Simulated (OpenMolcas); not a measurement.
# Nb³⁺ among point charges: CASSCF levels and susceptibility

Aim: the splitting of the states of Nb³⁺ in the field of 5 point charges, its lowest levels with spin-orbit coupling and its magnetic susceptibility.

Method: state-averaged CASSCF, spin-orbit coupling by RASSI with atomic mean-field integrals. Code: OpenMolcas 26.06.

1 further run of the same task is left out (it didn't finish).

**1. What is computed**

* Species: Nb³⁺ (niobium, Z = 41, 38 electrons)
* Basis: ANO-RCC-VDZP [6s5p3d1f], 43 functions
* Scalar Hamiltonian: DKH2, point nucleus
* Inactive shells: 1s 2s 2p 3s 3p 3d 4s 4p
* Active space: 2 electrons in 5 orbitals (4d)
* Some configurations of this space: 4d2
* Orbitals: optimised for each spin and parity, averaged over all roots

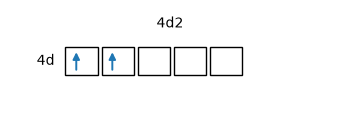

Occupation of the outer shells (arrows by Hund's rule).

The ion sits among 5 point charges of -2 e arranged as a square pyramid (C4v), 1.82 Å from the ion, with the axial distance 2.111 Å. The active orbitals were held to one l.

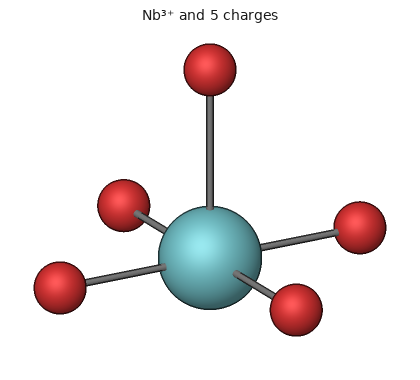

The ion and the point charges (red).

Each step is its own input file, run in one work folder so that later steps find the files of earlier ones. Labels, J, g values, rates, χT and fits are worked out afterwards by a script from the matrices that RASSI stores.

**2. One- and two-electron integrals**

The input, a.inp:

```
&GATEWAY
Coord
1

Nb 0.0 0.0 0.0
Basis=ANO-RCC-VDZP
Group=NoSym
NoMove
AngMom=0.0 0.0 0.0
AMFI
XField
5 Angstrom 0
1.820000 0.000000 0.000000 -2.000000
0.000000 1.820000 0.000000 -2.000000
-1.820000 0.000000 0.000000 -2.000000
0.000000 -1.820000 0.000000 -2.000000
0.000000 0.000000 2.111200 -2.000000
&SEWARD
```

Launch:

```console
OMP_NUM_THREADS=1 MOLCAS_MEM=1689 MOLCAS_PROJECT=a pymolcas a.inp > a.log
```

Output:

```text
Basis set label: NB.ANO-RCC...6S5P3D1F.

      Electronic valence basis set:
      ------------------
      Associated Effective Charge  41.000000 au
      Associated Actual Charge     41.000000 au
      Nuclear Model: Point charge

      Shell  nPrim  nBasis  Cartesian Spherical Contaminant
         s      21       6        X
         p      18       5        X
         d      13       3                 X
         f       6       1                 X
                  Relativistic Douglas-Kroll-Hess integrals:
                    - DKH order of Hamiltonian: 2
                    - DKH order of Properties : 0
                  Atomic mean-field integrals
```

**3. Reference wave functions, triplets, 10 roots**

The input, a.inp:

```
&RASSCF
FileOrb=start.orb
Symmetry=1
Spin=3
nActEl=2 0 0
Inactive=18
Ras2=5
CIRoot=10 10 1
SDav=10
CIMx=300
Iter=120 100
PrWF=0.3
OrbListing=Nothing
MaxOrb=0
SupSym
1
15 10 11 12 13 14 19 20 21 22 23 32 33 34 35 36
>>> COPY $Project.JobIph JOB001
```

start.orb holds the contracted functions of the basis, ordered by shell, or the orbitals of the step before.

Output (excerpt; [...] marks lines left out):

```text
[...]
      Number of active orbitals                  5
[...]
      Spin quantum number                      1.0
[...]
      Active orbitals                            5
[...]
      Number of CSFs                            10
      Number of root(s) required                10
[...]
      Convergence after  9 iterations
[...]
      Natural orbitals and occupation numbers for root  1
      sym 1:   0.003557   0.996443   0.000000   0.996443   0.003557
      Natural orbitals and occupation numbers for root  2
      sym 1:   0.345909   0.654091   0.654091   0.345909  -0.000000
      Natural orbitals and occupation numbers for root  3
      sym 1:   0.345909   0.345909   0.654091   0.654091  -0.000000
::    RASSCF root number  1 Total energy:  -3823.85567759
::    RASSCF root number  2 Total energy:  -3823.79794364
::    RASSCF root number  3 Total energy:  -3823.79794364
[...]
::    RASSCF root number  7 Total energy:  -3823.66605724
::    RASSCF root number  8 Total energy:  -3823.66605724
::    RASSCF root number  9 Total energy:  -3823.61272058
::    RASSCF root number 10 Total energy:  -3823.56366777
```

**4. CASSCF: singlets, 15 roots**

The input, a.inp:

```
&RASSCF
FileOrb=start.orb
Symmetry=1
Spin=1
nActEl=2 0 0
Inactive=18
Ras2=5
CIRoot=15 15 1
SDav=15
CIMx=300
Iter=120 100
PrWF=0.3
OrbListing=Nothing
MaxOrb=0
SupSym
1
15 10 11 12 13 14 19 20 21 22 23 32 33 34 35 36
>>> COPY $Project.JobIph JOB002
```

Output (excerpt; [...] marks lines left out):

```text
[...]
      Number of active orbitals                  5
[...]
      Spin quantum number                      0.0
[...]
      Active orbitals                            5
[...]
      Number of CSFs                            15
      Number of root(s) required                15
[...]
      Convergence after  7 iterations
[...]
      Natural orbitals and occupation numbers for root  1
      sym 1:   0.005617   0.994383   0.005617   0.994383  -0.000000
      Natural orbitals and occupation numbers for root  2
      sym 1:  -0.000000   0.998497   0.001503   0.998497   0.001503
      Natural orbitals and occupation numbers for root  3
      sym 1:   0.055923   0.955123   0.027364   0.955123   0.006467
::    RASSCF root number  1 Total energy:  -3823.81684621
::    RASSCF root number  2 Total energy:  -3823.81649777
::    RASSCF root number  3 Total energy:  -3823.78782128
[...]
::    RASSCF root number 12 Total energy:  -3823.62748640
::    RASSCF root number 13 Total energy:  -3823.55637102
::    RASSCF root number 14 Total energy:  -3823.54049487
::    RASSCF root number 15 Total energy:  -3823.37794762
```

**5. RASSI: spin-orbit coupling between the states**

The input, a.inp:

```
&RASSI
NrOfJobIphs=2 10 15
1 2 3 4 5 6 7 8 9 10
1 2 3 4 5 6 7 8 9 10 11 12 13 14 15
IphNames
JOB001
JOB002
EJob
SpinOrbit
DIPRint=1.0
SOCoupling=1000.0
Subsets=2
Property=9
'ANGMOM' 1 'ANGMOM' 2 'ANGMOM' 3 'MLTPL  1' 1 'MLTPL  1' 2 'MLTPL  1' 3
'AMFI' 1 'AMFI' 2 'AMFI' 3
SOProperty=3
'ANGMOM' 1 'ANGMOM' 2 'ANGMOM' 3
```

Output:

```text
SPIN-FREE ENERGIES:
  (Shifted by EMIN (a.u.) =      -3823.8556775899)

 SF State       Relative EMIN(au)   Rel lowest level(eV)    D:o, cm**(-1)      L_eff

     1             0.0000000000        0.0000000000              0.0000         2.7
    11             0.0388313814        1.0566557167           8522.5031         3.1
    12             0.0391798174        1.0661371434           8598.9760         3.1
     2             0.0577339544        1.5710209338          12671.1384         2.9
     3             0.0577339544        1.5710209338          12671.1384         2.9
    13             0.0678563084        1.8464642167          14892.7383         3.1
     4             0.0853362119        2.3221166233          18729.1337         1.9
     5             0.0853362119        2.3221166233          18729.1337         1.9
    14             0.1004113326        2.7323315557          22037.7402         3.1
    15             0.1004113326        2.7323315557          22037.7402         3.1
    16             0.1137144355        3.0943274273          24957.4338         3.6
    17             0.1137144355        3.0943274273          24957.4338         3.6
     6             0.1203441558        3.2747313062          26412.4892         2.9
    18             0.1701792671        4.6308137684          37350.0319         2.8
    19             0.1704604498        4.6384651390          37411.7444         3.1
     7             0.1896203480        5.1598325303          41616.8560         2.4
     8             0.1896203480        5.1598325303          41616.8560         2.4
    20             0.2255769166        6.1382606060          49508.4106         2.7
    21             0.2281911881        6.2093985564          50082.1769         3.2
    22             0.2281911881        6.2093985564          50082.1769         3.2
     9             0.2429570094        6.6111970235          53322.9001         2.9
    10             0.2920098208        7.9459920219          64088.7478         1.4
    23             0.2993065716        8.1445467257          65690.1995         2.9
    24             0.3151827213        8.5765587687          69174.6116         3.8
    25             0.4777299691       12.9996947108         104849.6089         2.6
     Dipole printing threshold changed to   1.00000000E+00

++ Dipole transition strengths (spin-free states):
   -----------------------------------------------
     for osc. strength at least  1.00000000E+00

  ( Max oscillator strength is only    4.7119543191974481E-032 )
--
Eigenvalues of complex Hamiltonian:
   -----------------------------------
  (Shifted by EMIN (a.u.) =      -3823.8556775899)

 SO State       Relative EMIN(au)   Rel lowest level(eV)    D:o, cm**(-1)     J-value

     1            -0.0002793608        0.0000000000              0.0000         2.9
     2            -0.0001680999        0.0030275648             24.4190         2.8
     3            -0.0001680999        0.0030275648             24.4190         2.8
     4             0.0385119092        1.0555642317           8513.6997         2.4
     5             0.0386562241        1.0594912391           8545.3731         2.5
     6             0.0575408666        1.5733685406          12690.0731         2.6
     7             0.0575866713        1.5746149498          12700.1261         2.7
     8             0.0576899605        1.5774255916          12722.7954         2.8
     9             0.0576899605        1.5774255916          12722.7954         2.8
    10             0.0577637494        1.5794334909          12738.9902         2.6
    11             0.0580666589        1.5876760797          12805.4712         2.5
    12             0.0676918820        1.8495917420          14917.9635         3.0
    13             0.0846810023        2.3118892563          18646.6444         1.3
    14             0.0848598690        2.3167564660          18685.9011         1.3
    15             0.0852509639        2.3273987005          18771.7365         1.5
    16             0.0852509639        2.3273987006          18771.7365         1.5
    17             0.0860029210        2.3478604969          18936.7720         1.2
    18             0.0861555876        2.3520147670          18970.2784         1.3
    19             0.1003049191        2.7370376918          22075.6978         2.9
    20             0.1003049191        2.7370376919          22075.6978         2.9
    21             0.1134158753        3.0938049831          24953.2200         3.2
    22             0.1134158753        3.0938049830          24953.2200         3.2
    23             0.1204810262        3.2860575347          26503.8414         2.8
    24             0.1207691947        3.2938989975          26567.0871         2.5
    25             0.1207691947        3.2938989974          26567.0871         2.5
    26             0.1702470879        4.6402610601          37426.2295         2.6
    27             0.1704400274        4.6455112117          37468.5748         2.5
    28             0.1891585900        5.1548692490          41576.8244         1.7
    29             0.1892100689        5.1562700611          41588.1227         1.8
    30             0.1896295371        5.1676843725          41680.1854         2.0
    31             0.1896295371        5.1676843725          41680.1854         2.0
    32             0.1901011750        5.1805182938          41783.6979         1.8
    33             0.1901036145        5.1805846763          41784.2333         1.8
    34             0.2255595520        6.1453898866          49565.9121         1.5
    35             0.2280057512        6.2119543578          50102.7908         2.5
    36             0.2280057512        6.2119543578          50102.7908         2.5
    37             0.2432207820        6.6259764383          53442.1041         2.7
    38             0.2433640587        6.6298751959          53473.5497         2.5
    39             0.2433640587        6.6298751958          53473.5497         2.5
    40             0.2920562961        7.9548584743          64160.2605         1.6
    41             0.2920562961        7.9548584743          64160.2605         1.6
Weights of the five most important spin-orbit-free states for each spin-orbit state.

 SO State  Total energy (au)           Spin-free states, spin, and weights
 -------------------------------------------------------------------------------------------------------
    1        -0.000279       1 1.0  0.9955    2 1.0  0.0016    3 1.0  0.0016   13 0.0  0.0008    4 1.0  0.0001
    2        -0.000168       1 1.0  0.9977    2 1.0  0.0016   14 0.0  0.0003   15 0.0  0.0002    4 1.0  0.0001
    3        -0.000168       1 1.0  0.9977    3 1.0  0.0016   15 0.0  0.0003   14 0.0  0.0002    5 1.0  0.0001
    4         0.038512      11 0.0  0.9924    4 1.0  0.0029    5 1.0  0.0029    3 1.0  0.0009    2 1.0  0.0009
    5         0.038656      12 0.0  0.9749    2 1.0  0.0123    3 1.0  0.0123    7 1.0  0.0001    8 1.0  0.0001
    6         0.057541       2 1.0  0.4990    3 1.0  0.4990    5 1.0  0.0009    4 1.0  0.0009    7 1.0  0.0001
    7         0.057587       3 1.0  0.4941    2 1.0  0.4941   13 0.0  0.0050    1 1.0  0.0036    4 1.0  0.0011
    8         0.057690       3 1.0  0.9965    1 1.0  0.0016    6 1.0  0.0013   17 0.0  0.0004   22 0.0  0.0001
    9         0.057690       2 1.0  0.9965    1 1.0  0.0016    6 1.0  0.0013   16 0.0  0.0004   21 0.0  0.0001
   10         0.057764       3 1.0  0.4977    2 1.0  0.4977   11 0.0  0.0014    4 1.0  0.0014    5 1.0  0.0014
   11         0.058067       2 1.0  0.4850    3 1.0  0.4850   12 0.0  0.0245    6 1.0  0.0026    4 1.0  0.0014
   12         0.067692      13 0.0  0.9810    5 1.0  0.0060    4 1.0  0.0060    3 1.0  0.0030    2 1.0  0.0030
```

These steps: 5.5 s of run time, 1 thread of Arm Neoverse V1, shared host.

States without spin-orbit coupling:

| state | degeneracy | E (cm-1) | free-ion L (%) |
| --- | --- | --- | --- |
| triplet | 1 | 0 | F (85) |
| singlet | 1 | 8523 | G (50) |
| singlet | 1 | 8599 | G (56) |
| triplet | 2 | 12671 | F (97) |
| singlet | 1 | 14893 | G (60) |
| triplet | 2 | 18729 | P (62) |
| singlet | 2 | 22038 | G (56) |
| singlet | 2 | 24957 | G (80) |
| triplet | 1 | 26412 | F (100) |
| singlet | 1 | 37350 | D (57) |
| singlet | 1 | 37412 | D (50) |
| triplet | 2 | 41617 | F (65) |
| singlet | 1 | 49508 | G (55) |
| singlet | 2 | 50082 | G (63) |
| triplet | 1 | 53323 | F (100) |
| triplet | 1 | 64089 | P (85) |
| singlet | 1 | 65690 | D (56) |
| singlet | 1 | 69175 | G (100) |
| singlet | 1 | 104850 | G (43) |

With spin-orbit coupling:

```csv
E (cm-1),Degeneracy,2S+1,g
0.0,1,3,
24.4,2,3,0.00 0.00 4.00
8514,1,1,
8545,1,1,
12690,1,3,
12700,1,3,
12723,2,3,0.00 0.00 0.11
12739,1,3,
12805,1,3,
14918,1,1,
18647,1,3,
18686,1,3,
18772,2,3,0.00 0.00 0.87
18937,1,3,
18970,1,3,
22076,2,1,0.00 0.00 1.33
24953,2,1,0.00 0.00 0.91
26504,1,3,
26567,2,3,0.00 0.00 3.73
37426,1,1,
37469,1,1,
41577,1,3,
41588,1,3,
41680,2,3,0.00 0.00 1.24
```

Principal g values are given for doublets only; a zero marks a field direction without first-order Zeeman splitting.

Powder χT (cm³ K/mol): 0.09 at 2 K, 0.24 at 5 K, 0.46 at 10 K, 0.71 at 20 K, 0.85 at 50 K, 0.88 at 100 K, 0.89 at 150 K, 0.90 at 200 K, 0.91 at 250 K, 0.92 at 300 K.

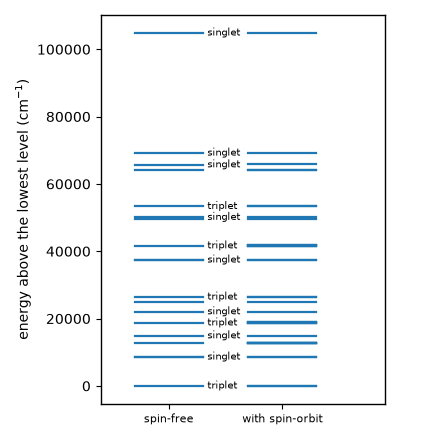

The states in the field without (left) and with (right) spin-orbit coupling.

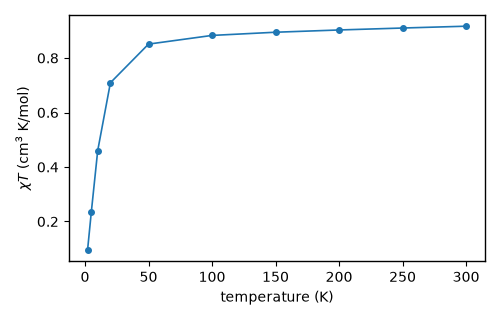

χT against temperature.

Orbitals of the lowest block (energies include the constant potential of the surroundings):

| shell | space | energy (hartree) | mean occupation | ⟨r²⟩ (bohr²) |
| --- | --- | --- | --- | --- |
| 1s | inactive | -699.6502 | 2.000 | 0.00172 |
| 2s | inactive | -99.2313 | 2.000 | 0.0292 |
| 2p | inactive | -88.2473 | 6.000 | 0.0231 |
| 3s | inactive | -16.4082 | 2.000 | 0.222 |
| 3p | inactive | -12.7072 | 6.000 | 0.228 |
| 3d | inactive | -6.6383 | 10.000 | 0.224 |
| 4s | inactive | -1.0378 | 2.000 | 1.52 |
| 4p | inactive | 0.0699 | 6.000 | 1.86 |
| 4d | RAS2 |  | 2.000 | 4.56 |

**6. Outcome**

| quantity | value |
| --- | --- |
| method | CASSCF |
| spin-free ground state | triplet, 1-fold in its orbital part |
| first state of the same spin within the active space | triplet at 12700 cm⁻¹ |
| lowest level | 1-fold |
| next level | 24.4 cm⁻¹ |
| χT at 300 K | 0.92 cm³ K/mol |
| effective moment at 300 K | 2.71 μB |

In words: The spin-free ground state (triplet) comes to 85 % from free-ion F terms and keeps the highest spin of the shell. χT at 300 K is 0.92, against 1.00 cm³ K/mol for the spin alone, so spin-orbit coupling lowers it. The field of point charges can differ much from that of real complexes. This is an electrostatic model: the charges have no orbitals.
